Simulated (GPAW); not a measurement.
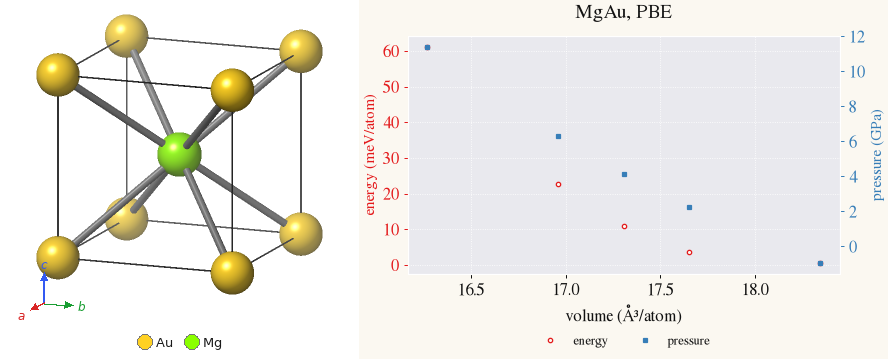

The figure shows the energy and pressure against volume for MgAu, space group Pm-3m (No. 221). The conventional cell is drawn beside the plot.

Starting cell:
```
Au Mg
1.0
     3.25900    0.00000    0.00000
     0.00000    3.25900    0.00000
     0.00000    0.00000    3.25900
Au Mg
1 1
Direct
  0.00000 0.00000 0.00000
  0.50000 0.50000 0.50000
```

Calculation (GPAW 26.7.0): PAW DFT in plane waves, on a grid or in atomic orbitals, no spin polarisation; energies at scaled volumes of the given cell, shape and fractions fixed, counted from the fit's minimum, third-order Birch-Murnaghan fit. Level: PBE.

| setting | value |
| --- | --- |
| k mesh | 8×8×8 |
| occupations | Fermi–Dirac |
| smearing width | 0.05 eV |
| potentials | GPAW PAW data sets (gpaw data 1.2.1) |
| wave cutoff | 800 eV |
| program settings | basis pw |

The points at volume 16.61 Å³/atom and 18.00 Å³/atom are left out of the plot. What values does the calculation give there?

| volume (Å³/atom) | energy (meV/atom) | pressure (GPa) |
| --- | --- | --- |
| 16.61 | 39.12 | 8.71 |
| 18.00 | 0.36 | 0.55 |

Note: spin-orbit coupling left out, heavy elements.

Time and hardware: the PBE equation of state behind this (2 atoms in its input) took 2.7 min of wall time on one thread of Intel Xeon Platinum 8375C (Ice Lake). The host was shared with other jobs.
